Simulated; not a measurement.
**AlH₃+ (doublet): inputs that go wrong at distance Al1–H3 = 2.125 Å**

3 inputs are run for AlH₃+ (doublet) as typed; the log has to tell whether the result can be used and what must change.

Computed with an electronic-structure code, Gaussian basis. Level: the settings change from run to run.

39 further runs of the same task are left out: 20 for a known fault of the program, 14 that didn't finish, 5 set aside as unsound or not needed.

### 1 The geometry

The geometry derives from a PBE0/def2-TZVP stationary point (not a proven minimum). One bond is set to the value named and the two fragments are kept rigid.

4 atoms, charge 1, spin multiplicity 2.

Atoms are counted from 1 here; the program's logs count them from 0.

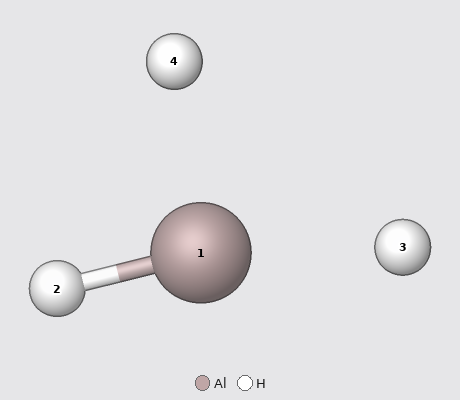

The geometry (aluminium light grey, hydrogen white); atoms are numbered from 1 in the order of the file.

Coordinates:

```xyz
4
AlH3
Al    0.0000    0.0551   -0.0189
H     0.0000    0.2241   -1.5701
H     0.0000    0.2853    2.0936
H     0.0000   -1.9841   -0.0189
```

### 2 Attempt 1

The input, in.yaml:

```yaml
crystal:
  periodic: [false, false, false]
  atoms:
    - {symbol: Al, position_ang: [0.000000, 0.055088, -0.018855]}
    - {symbol: H, position_ang: [0.000000, 0.224130, -1.570053]}
    - {symbol: H, position_ang: [0.000000, 0.285299, 2.093638]}
    - {symbol: H, position_ang: [0.000000, -1.984084, -0.018855]}
basis:
  gaussian: {orbitals: cc-pVDZ, fitting: {mean_field: def2-universal-jkfit}}
total_charge: 1
magnetization: {spin_polarized: false, initial_magnetization: 1}
correlation: {method: sc_nevpt2, electrons: valence, active_space: {window: {electrons: 1, orbitals: 6}, states: [{multiplicity: 2, weights: [0.5, 0.5, 1, 1]}], root: 2}}
accuracy: high
output: {forces: true}
```

On the command line:

```console
> dft run in.yaml --threads 1 --pin off --events-out ev --progress --plain --max-ram 2393MiB
```

Output:

```text
Functional definition: HF
  name "HF"
  cite "Fock, Z. Phys. 61, 126 (1930) doi:10.1007/BF01340294"
  parent pbe
  exchange = exact_x
  correlation = 0
182 factors; integrals over basis functions are off by at most 5.2e-1 eV
mean field evaluation 1: about -6617.4933 eV, gradient 7.3e0 eV
mean field evaluation 2: about -6618.1449 eV, gradient 3.4e0 eV
mean field evaluation 4: about -6618.5434 eV, gradient 1.2e0 eV
mean field evaluation 8: about -6618.5598 eV, gradient 2.2e-8 eV
mean field evaluation 16: about -6618.4702 eV, gradient 2.2e0 eV
mean field -6618.55978655 eV, -243.2275859349 hartree, gradient 2.2e-8 eV, S^2 0.750000; 1 other end points of the search recorded, 0 dependent functions left out
reference -6618.55978655 eV, -243.2275859349 hartree; 8, 7 occupied and 25, 26 virtual orbitals, 182 factors
state -6617.66911893 eV, -243.1948545036 hartree
state -6611.09505552 eV, -242.9532621292 hartree
state -6611.05392666 eV, -242.9517506714 hartree
state -6608.78057494 eV, -242.8682065368 hartree
state -6617.66911893 eV, -243.1948545036 hartree; corrected -6619.88427690 eV, -243.2762600573 hartree
state -6611.09505552 eV, -242.9532621292 hartree; corrected -6614.18347370 eV, -243.0667594038 hartree
state -6611.05392666 eV, -242.9517506714 hartree; corrected -6613.41147029 eV, -243.0383888018 hartree
state -6608.78057494 eV, -242.8682065368 hartree; corrected -6611.76114505 eV, -242.9777404677 hartree
WARN: 2 active orbitals are nearly empty or full. The corrections depend on them more than the energy does, and are more stable in an active space without them
the calculation of the forces begins
Error: an active orbital is full or empty, and SC-NEVPT2 has no forces then: leave it out of the active space
```

Run time: 0.36 s. Hardware: 1 thread of Arm Neoverse V1, shared host.

**Diagnosis.** The run stopped with an error. It says: «an active orbital is full or empty, and SC-NEVPT2 has no forces then: leave it out of the active space». Cure: drop the forces, or choose an active space whose orbitals are all partly filled.

### 3 Attempt 2

The input, in.yaml:

```yaml
crystal:
  periodic: [false, false, false]
  atoms:
    - {symbol: Al, position_ang: [0.000000, 0.055088, -0.018855]}
    - {symbol: H, position_ang: [0.000000, 0.224130, -1.570053]}
    - {symbol: H, position_ang: [0.000000, 0.285299, 2.093638]}
    - {symbol: H, position_ang: [0.000000, -1.984084, -0.018855]}
basis:
  gaussian: {orbitals: def2-TZVP}
total_charge: 1
magnetization: {spin_polarized: true, initial_magnetization: 2}
hamiltonian: {xc: {name: r2SCAN}}
correlation: {method: ccsdt, electrons: outside_noble_gas}
```

Same command.

Output:

```text
Error: a molecule whose nuclei and cores have a total charge of 16 cannot have a net charge of 1 together with 2 unpaired electrons
```

Run time: 0.03 s. Hardware: 1 thread of Arm Neoverse V1, shared host.

**Diagnosis.** The run was refused. The number of unpaired electrons doesn't fit the electron count. To mend it, make charge and initial_magnetization agree.

### 4 Attempt 3

The input, in.yaml:

```yaml
crystal:
  periodic: [false, false, false]
  atoms:
    - {symbol: Al, position_ang: [0.000000, 0.055088, -0.018855]}
    - {symbol: H, position_ang: [0.000000, 0.224130, -1.570053]}
    - {symbol: H, position_ang: [0.000000, 0.285299, 2.093638]}
    - {symbol: H, position_ang: [0.000000, -1.984084, -0.018855]}
basis:
  gaussian: {orbitals: 6-31G}
total_charge: 1
magnetization: {spin_polarized: false, initial_magnetization: 1}
correlation: {method: fic_mrcisd_q, electrons: all, active_space: {window: {electrons: 3, orbitals: 3}, states: [{multiplicity: 2, irrep: 12, weights: [1]}]}}
accuracy: high
scf: {lower_state_search: off}
```

Launched as before.

Output:

```text
Functional definition: HF
  name "HF"
  cite "Fock, Z. Phys. 61, 126 (1930) doi:10.1007/BF01340294"
  parent pbe
  exchange = exact_x
  correlation = 0
these checks for a lower state are left out or cut short: stability, starts, cluster_reference, orbital_swaps, neighbouring_geometries, increment
the irreps are read with x along [0.000, 1.000, 0.000], y along [0.000, 0.000, 1.000] and z along [1.000, 0.000, 0.000] of the geometry given
412 factors; integrals over basis functions are off by at most 3.0e-9 eV
mean field evaluation 1: about -6616.6098 eV, gradient 6.6e0 eV
mean field evaluation 2: about -6616.6114 eV, gradient 6.6e0 eV
mean field evaluation 4: about -6617.4983 eV, gradient 1.8e0 eV
mean field evaluation 8: about -6617.5787 eV, gradient 1.1e-1 eV
mean field -6617.57892120 eV, -243.1915397979 hartree, gradient 7.4e-8 eV, S^2 0.750000; 0 other end points of the search recorded, 0 dependent functions left out
reference -6617.57892120 eV, -243.1915397979 hartree; 8, 7 occupied and 11, 12 virtual orbitals, 412 factors
Error: the irrep 12 is not accepted for these orbitals, which take A', A'', or 1 to 2
```

Run time: 0.15 s. Hardware: 1 thread of Arm Neoverse V1, shared host.

Diagnosis: The run stopped with an error. The symmetry label isn't in the molecule's group. Cure: name an irrep that the log lists.

### 5 How the runs ended

| attempt | level | ended | cause | time |
| --- | --- | --- | --- | --- |
| 1 | NEVPT2(1,6)/cc-pVDZ | stopped by an error | an active orbital is full or empty, and SC-NEVPT2 has no forces then: leave it out of the active space | 0.36 s |
| 2 | CCSDT/def2-TZVP | refused | the number of unpaired electrons doesn't fit the electron count | 0.03 s |
| 3 | MRCISD+Q(3,3)/6-31G | stopped by an error | the symmetry label isn't in the molecule's group | 0.15 s |

2 stopped by an error, 1 refused.
